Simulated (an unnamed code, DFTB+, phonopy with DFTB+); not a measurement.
# TiB2 (P6/mmm): a ladder of cost for phonons, part 2 of 3

Aim: how near do cheap force models come to DFT for the phonons of TiB2 (P6/mmm)?

unnamed code; DFT LDA, scalar-relativistic, plane waves, PAW (first level; the others are named where they enter).

So far. Step 4 (Relaxation): Little changed from the start: no atom moved by 0.005 Å and no cell edge by 0.1 %. Step 5 (Tight relaxation): The pressure is down to 1.1e-5 GPa, small enough for phonons. The relaxed cell has a = 2.994, c = 3.159 Å (conventional setting).

## 6. Reference phonons by linear response

Linear response needs no supercell and no finite shift, so it serves as the reference.

File input.yaml:

```yaml
crystal:
  lattice:
    - [2.9938723934, 0.0, 0.0]
    - [-1.4969361967, 2.5927695484, 0.0]
    - [0.0, 0.0, 3.1594239564]
  atoms:
    - { symbol: Ti, position: [0.0, 0.0, 0.0] }
    - { symbol: B, position: [0.3333333333, 0.6666666667, 0.5] }
    - { symbol: B, position: [0.6666666667, 0.3333333333, 0.5] }
kpoints:
  mp_grid: { grid: [15, 15, 12] }
hamiltonian:
  xc: lda
scf:
  occupations: { method: methfessel_paxton, width: 0.15 }
output:
  eigenvalues: true
phonons:
  method: dfpt
  qmesh: [3, 3, 3]
  temperatures: { t_max: 1000, t_step: 50 }
  qpath:
    path:
      - [[0.0, 0.0, 0.0], [0.5, 0.0, 0.0], [0.33333333, 0.33333333, 0.0], [0.0, 0.0, 0.0], [0.0, 0.0, 0.5], [0.5, 0.0, 0.5], [0.33333333, 0.33333333, 0.5], [0.0, 0.0, 0.5]]
      - [[0.5, 0.0, 0.5], [0.5, 0.0, 0.0]]
      - [[0.33333333, 0.33333333, 0.5], [0.33333333, 0.33333333, 0.0]]
    npoints: 12
```

On the command line:

```console
$ dft run input.yaml --threads 2 --pin off --max-ram 5120MiB --backend cpu --events-out ev --progress --plain --runs-dir out
```

Numbers of over 12 decimals in the logs are rounded to 6 here.

The log of the run:

```text
Warning: phonons: the dynamical matrix that this run interpolates holds no multipole term above the dipole-dipole one, and a site of this crystal is no centre of inversion, so its interpolated transverse optical and acoustic branches and sound speeds can stay off near Gamma, and the density of states and the thermodynamics with them. What a run solves at a wave vector of phonons.qpoints, Gamma apart, where the deck admits one, is free of this, and under fd what a larger phonons.supercell samples
[...]
Crystal: 3 atoms, lattice volume = 24.525 Å³
Basis set: ecut = 420 eV, 467 PW (Γ), exchange–correlation on 48×48×48 points (8 copies of the dense FFT grid, shifted against one another)
Bands: 13, of which v1, the nominal top of the filled ones, is band 9 counted from 1 (8 counted from 0)
Symmetry: 24 space group operations
k-points: 189 of 2700
[...]
SCF iter   1: F=—  HF=-2753.304348 eV  |F-HF|=—  |Δ(HF+E_count)|=         —  Δρ=6.10e-3  dr2=4.87e-3  ethr=1.77e-3  ⟨swp⟩=4.4  Hψ=12228  notcnv=0
[...]
SCF iter   7: F=-2753.302535 eV  HF=-2753.302535 eV  |F-HF|=4.55e-13  |Δ(HF+E_count)|=  1.82e-11  S|Δr|=    0.00e0  Δρ=7.40e-8  dr2=4.08e-13  ethr=1.00e-12  ⟨swp⟩=5.4  Hψ=9860  notcnv=0
SCF 1 converged in 7 iterations: F = -2753.302535 eV  dr2 = 4.08e-13
[...]
SCF iter   1: F=—  HF=-2753.302535 eV  |F-HF|=—  |Δ(HF+E_count)|=         —  Δρ=6.77e-8  dr2=3.56e-13  ethr=1.04e-9  ⟨swp⟩=3.3  Hψ=20358  notcnv=0
eigensolver tolerance schedule: the retry pair's looser diagonalisation over-reported the residual by 526601.61 of it (diagonalisation noise at 0.21 of the residual, at the tolerance the schedule requests for it); recorded, not acted on — ethr = c·dr2/N_el stays at c = 1.0e-1
[...]
SCF iter   2: F=-2753.302535 eV  HF=-2753.302535 eV  |F-HF|=0.00e0  |Δ(HF+E_count)|=  1.33e-10  S|Δr|=    0.00e0  Δρ=4.70e-8  dr2=3.52e-13  ethr=1.00e-12  ⟨swp⟩=3.5  Hψ=6983  notcnv=0
SCF 2 converged in 2 iterations: F = -2753.302535 eV  dr2 = 3.52e-13
phonons: the bands overlap, so this run is a metal and interpolates without the dipole-dipole term. If the crystal is really an insulator or semiconductor, its LO-TO splitting is missing
NSCF: frozen V_eff on 189 k-points
[...]
DFPT response loops at q = (0, 0, 0) (fractional): preconditioner auto → Kerker (q_TF=auto, 2.591 Å⁻¹) (partly filled bands, converged f_vac=0.000); β = 1.00, the filter's whole step (`scf.mixing.beta` (0.50) is not read by the response loops under this deck's `scf.mixing.preconditioner`; to damp them name `kerker` or `kerker_dos`, under which they read `scf.mixing.beta`, and type it under 1.00, their step now; both keys bind the ground state too); Broyden in place of MSR1
[...]
SCF converged after 7 iterations
[...]
Free energy (F): -2753.302535 eV
[...]
Internal energy: -2753.302390 eV  (E = F + TS)
E sigma→0 (E₀):  -2753.302499 eV
Entropy (-TS):   -0.000145 eV (-0.048 meV/atom)
Fermi energy:    15.637816 eV
[...]
--- Band table (eV; the first three rows and the last of 189) ---
  k-point 0: bands = [... 5 lower, 12.8502, 12.8502, 13.4060, 13.4436, 17.6266, 17.6266, 19.5228, 19.5228]
  k-point 1: bands = [... 5 lower, 12.3527, 12.9276, 12.9276, 14.4040, 17.3618, 17.3618, 19.3481, 19.3481]
  k-point 2: bands = [... 5 lower, 11.2209, 13.1577, 13.1577, 15.2898, 16.7963, 16.7963, 18.8621, 18.8621]
  k-point 188: bands = [... 5 lower, 6.9874, 9.8787, 12.4093, 12.4093, 18.3129, 20.2373, 20.2373, 20.3996]
--- Phonons (Γ-DFPT): 4 representative perturbations + reference (Σ response iterations 12) ---
  ASR residual: 1.911e-5 → 0.000e0 eV/Å²; symmetrization residual: 1.042e-7 eV/Å²
  ASR residual per site (eV/Å²): 1.39e-5 1.91e-5 1.91e-5
  Γ frequencies (cm⁻¹): 0.00 0.00 0.00 536.83 536.83 538.27 570.67 913.20 913.20
--- Phonons (arbitrary-q DFPT): 6 irreducible q on the 3×3×3 mesh ---
  q = [0.0000, 0.0000, 0.0000] (star 1, of the zone-centre solve; hermiticity 1.02e-8, symmetrization 5.08e-13): 0.00 0.00 0.00 536.83 536.83 538.27 570.67 913.20 913.20
  q = [0.0000, 0.0000, 0.3333] (star 2, 4 solved perturbations in 2184 linear systems a pass and spin channel, the states on 768 of 2700 k-point pairs; hermiticity 1.41e-8, symmetrization 3.18e-12): 250.31 250.31 309.37 474.48 474.48 544.47 631.72 925.96 925.96
  q = [0.0000, 0.3333, 0.0000] (star 6, 6 solved perturbations on 840 of 2700 k-point pairs; hermiticity 1.55e-8, symmetrization 2.19e-12): 278.10 285.45 346.47 530.26 540.53 575.58 691.79 898.85 914.81
[...]
sum rule: each row above includes the acoustic sum rule's correction from the zone centre's row sums; it moved no ω² by more than (0.69 cm⁻¹)²
  mesh force constants: q→R imaginary residual 1.80e-16; ASR residual 1.911e-5 → 0.000e0 eV/Å²; symmetrization residual 2.842e-14 eV/Å²
  interpolated dispersion: 111 rows × 9 modes
  density of states and harmonic sums: on the 24×24×21 q-mesh, interpolated from the force constants of a 3×3×3 supercell (no non-analytic term)
  largest difference from the sums on the solved wave vectors: F 1.73e-2 eV, S 2.68e-5 and C_V 9.55e-6 eV/K
  zero-point energy: 0.316814 eV/cell   skipped modes (ω ≤ 0): 3   left out of the sums: 2.76e-5 of the cell's modes: C_V's classical limit lies that fraction below 3 k_B per atom; for a crystal, a wire or a layer, F and S can be off by more, and a phonons.interpolated_qmesh denser along its periods is the remedy for the sampling
```

It took 4 min on 2 threads of Intel Xeon Platinum 8488C (Sapphire Rapids), shared host; peak memory 1.6 GiB; 7.8 min of CPU time.

Numbers from this step:

```yaml
sum_rule_residual_before_enforcement: 1.91e-5 eV/Å²
lowest_frequency_on_the_path: 0 cm⁻¹
share_of_modes_beyond_3i_cm_minus1_on_the_dense_interpolated_mesh: 0
mean_frequency: 567.9 cm⁻¹
debye_temperature_second_moment: 1133 K
logarithmic_mean_frequency: 521 cm⁻¹
highest_optical_zone_centre_mode_no_lo_to_term: 913.2 cm⁻¹
lowest_optical_zone_centre_mode: 536.8 cm⁻¹
lowest_mode_on_the_q_mesh_acoustic_ones_at_the_zone_centre_apart: 250.3 cm⁻¹
zero_point_energy_per_atom: 105.6 meV
heat_capacity_at_300_k: 14.21 J/(mol atoms K)
vibrational_entropy_at_300_k: 8.943 J/(mol atoms K)
```

Frequencies (cm⁻¹) at each irreducible wavevector; negative means imaginary. Frequencies by wavevector:

```
       q (fractions)  star  mode 1  mode 2  mode 3  mode 4  mode 5  mode 6  mode 7  mode 8  mode 9
               0 0 0     1       0       0       0   536.8   536.8   538.3   570.7   913.2   913.2
          0 0 0.3333     2   250.3   250.3   309.4   474.5   474.5   544.5   631.7     926     926
          0 0.3333 0     6   278.1   285.4   346.5   530.3   540.5   575.6   691.8   898.9   914.8
     0 0.3333 0.3333    12   294.9   327.1   349.7   524.3   566.6   608.4   686.8   896.6   905.7
     0.3333 0.3333 0     2   349.2   349.2     358   557.9   557.9   656.9   773.8   773.8   935.5
0.3333 0.3333 0.3333     4   333.6   333.6   347.7   578.9   578.9   644.4     778     778   923.5
```

No LO-TO term; unit eigenvectors of the mass-weighted matrix. Modes at Γ, with each element's share of the kinetic energy:

```
mode  frequency (cm⁻¹)  Ti %  B %
   1               0.0    69   31
   2               0.0    69   31
   3               0.0    69   31
   4             536.8    31   69
   5             536.8    31   69
   6             538.3    31   69
   7             570.7     0  100
   8             913.2     0  100
   9             913.2     0  100
```

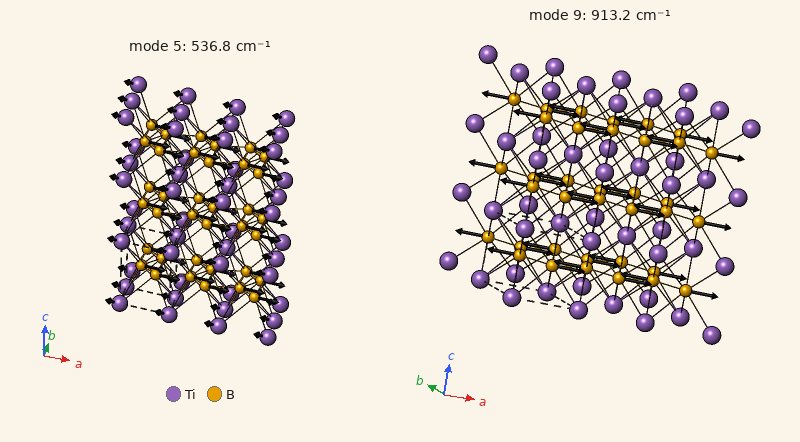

Displacement patterns of modes 5 and 9 at Γ; arrows are exaggerated. 3×2×3 cells are drawn. Some periodic images of atoms are drawn too.

The lowest mode on the 3×3×3 mesh, acoustic ones at Γ apart, lies at 250 cm⁻¹.

## 7. Forces on displaced supercells, DFTB+ GFN1-xTB

Moving one atom of a 3×3×3 supercell by 0.02 Å and reading all forces gives a row of force constants; symmetry keeps the number of cells small. Extended tight binding keeps a minimal basis and fitted matrix elements, to save cost against DFT; its parameters were fitted to molecules.

This step: GFN1-xTB tight binding, periodic (DFTB+ 25.1).

File forces.py:

```python
import os
import numpy as np
from ase.io import read, write
from ase.units import Rydberg
from ase.calculators.dftb import Dftb
from glob import glob

def calculator(label):
    return Dftb(label=label, directory=label, kpts={'size': (5, 5, 4), 'gamma': True}, Hamiltonian_='xTB', Hamiltonian_Method='GFN1-xTB', Hamiltonian_SCCTolerance=1e-8, Hamiltonian_MaxSCCIterations=200, Hamiltonian_Filling='Fermi { Temperature [K] = 1160 }', Hamiltonian_Mixer='Broyden { MixingParameter = 0.1 }')

forces = []
for name in sorted(glob('POSCAR-*')):
    atoms = read(name, format='vasp')
    atoms.calc = calculator(name.replace('POSCAR', 'disp'))
    forces.append(atoms.get_forces())
    print(name, 'energy', round(atoms.get_potential_energy(), 6), 'eV  largest force', round(float(abs(forces[-1]).max()), 5), 'eV/A', flush=True)
np.save('forces.npy', np.array(forces))
```

File POSCAR:

```
Ti B 
 1.0000000000000000
     2.9938723934459555    0.0000000000288659    0.0000000000000000
    -1.4969361967479762    2.5927695483986843    0.0000000000000000
     0.0000000000000000    0.0000000000000000    3.1594239564064313
 Ti  B  
   1   2
Direct
 -0.0000000000000000 -0.0000000000000000  0.0000000000000000
  0.3333333333333334  0.6666666666666667  0.5000000000000001
  0.6666666666666667  0.3333333333333334  0.5000000000000001
```

File displace.py:

```python
import phonopy
from phonopy.interface.calculator import read_crystal_structure, write_supercells_with_displacements
cell, info = read_crystal_structure('POSCAR', interface_mode='vasp')
ph = phonopy.Phonopy(cell, supercell_matrix=[3, 3, 3], primitive_matrix='P')
ph.generate_displacements(distance=0.02)
write_supercells_with_displacements('vasp', ph.supercell, ph.supercells_with_displacements)
ph.save('phonopy_disp.yaml')
print(len(ph.supercells_with_displacements), 'displaced supercells of', len(ph.supercell), 'atoms')
```

On the command line:

```console
$ python displace.py
$ OMP_NUM_THREADS=2 python forces.py
```

The log of the run:

```text

```

The run was cut off at its time limit.

The time allotted to this level ran out, so this level gives no phonons.

## 8. Relaxing the cell, DFTB+ GFN1-xTB

A level has its own equilibrium cell, which is sought here; levels that aren't relaxed below take the first one's cell. 

File relax.py:

```python
import os
import numpy as np
from ase.io import read, write
from ase.units import Rydberg
from ase.calculators.dftb import Dftb
from ase.constraints import FixSymmetry
from ase.optimize import BFGS
from ase.filters import FrechetCellFilter

def calculator(label):
    return Dftb(label=label, directory=label, kpts={'size': (15, 15, 12), 'gamma': True}, Hamiltonian_='xTB', Hamiltonian_Method='GFN1-xTB', Hamiltonian_SCCTolerance=1e-8, Hamiltonian_MaxSCCIterations=200, Hamiltonian_Filling='Fermi { Temperature [K] = 1160 }', Hamiltonian_Mixer='Broyden { MixingParameter = 0.1 }')

atoms = read('POSCAR')
atoms.set_constraint(FixSymmetry(atoms))
atoms.calc = calculator('relax')
opt = BFGS(FrechetCellFilter(atoms), trajectory='relax.traj')
if not opt.run(fmax=0.002, steps=60):
    raise RuntimeError('relaxation not converged')
print('cell', atoms.cell.cellpar().round(4), 'volume per atom', round(atoms.get_volume() / len(atoms), 4))
atoms.set_constraint()
if not os.environ.get('OMPI_COMM_WORLD_RANK', '0').strip('0'):
    write('POSCAR_relaxed', atoms, format='vasp', direct=True, parallel=False)
```

POSCAR is that of step 7.

On the command line:

```console
$ OMP_NUM_THREADS=2 python relax.py
```

The log of the run:

```text

```

The run was cut off at its time limit.

The time allotted to this level ran out, so this level gives no phonons.

## 9. Relaxing the cell, DFTB+ GFN2-xTB

A level has its own equilibrium cell, which is sought here; levels that aren't relaxed below take the first one's cell. Extended tight binding keeps a minimal basis and fitted matrix elements, to save cost against DFT; its parameters were fitted to molecules.

This step: GFN2-xTB tight binding, periodic (DFTB+ 25.1).

Changes to relax.py since step 8:

```diff
@@ -10,3 +10,3 @@
 def calculator(label):
-    return Dftb(label=label, directory=label, kpts={'size': (15, 15, 12), 'gamma': True}, Hamiltonian_='xTB', Hamiltonian_Method='GFN1-xTB', Hamiltonian_SCCTolerance=1e-8, Hamiltonian_MaxSCCIterations=200, Hamiltonian_Filling='Fermi { Temperature [K] = 1160 }', Hamiltonian_Mixer='Broyden { MixingParameter = 0.1 }')
+    return Dftb(label=label, directory=label, kpts={'size': (15, 15, 12), 'gamma': True}, Hamiltonian_='xTB', Hamiltonian_Method='GFN2-xTB', Hamiltonian_SCCTolerance=1e-8, Hamiltonian_MaxSCCIterations=200, Hamiltonian_Filling='Fermi { Temperature [K] = 1160 }', Hamiltonian_Mixer='Broyden { MixingParameter = 0.1 }')
```

POSCAR is that of step 8.

On the command line:

```console
$ OMP_NUM_THREADS=2 python relax.py
```

The log of the run:

```text

```

The run was cut off at its time limit.

The time allotted to this level ran out, so this level gives no phonons.

## 10. Displaced cells, DFTB+ IPEA1-xTB

Extended tight binding keeps a minimal basis and fitted matrix elements, to save cost against DFT; its parameters were fitted to molecules.

This step: IPEA1-xTB tight binding, periodic (DFTB+ 25.1).

Changes to forces.py since step 7:

```diff
@@ -8,3 +8,3 @@
 def calculator(label):
-    return Dftb(label=label, directory=label, kpts={'size': (5, 5, 4), 'gamma': True}, Hamiltonian_='xTB', Hamiltonian_Method='GFN1-xTB', Hamiltonian_SCCTolerance=1e-8, Hamiltonian_MaxSCCIterations=200, Hamiltonian_Filling='Fermi { Temperature [K] = 1160 }', Hamiltonian_Mixer='Broyden { MixingParameter = 0.1 }')
+    return Dftb(label=label, directory=label, kpts={'size': (5, 5, 4), 'gamma': True}, Hamiltonian_='xTB', Hamiltonian_Method='IPEA1-xTB', Hamiltonian_SCCTolerance=1e-8, Hamiltonian_MaxSCCIterations=200, Hamiltonian_Filling='Fermi { Temperature [K] = 1160 }', Hamiltonian_Mixer='Broyden { MixingParameter = 0.1 }')
```

POSCAR is that of step 9.

displace.py is that of step 7.

On the command line:

```console
$ python displace.py
$ OMP_NUM_THREADS=2 python forces.py
```

The log of the run:

```text
POSCAR-001 energy -3029.005229 eV  largest force 0.41968 eV/A
POSCAR-002 energy -3029.00586 eV  largest force 0.42704 eV/A
```

The largest force component is 0.43 eV/Å.

[end of part 2 of 3]

[Host names and launcher messages were left out of these logs when they were recorded.]

[Logs are printed without paths, hosts, clocks, repeated set-up lines and the standing remarks that a program may print on its own settings, such as how far it seeks lower states.]

[Hosts, paths, dates, database ids (printed as entryN), source tags and the programs' standing remarks are cut or masked in the printed files.]
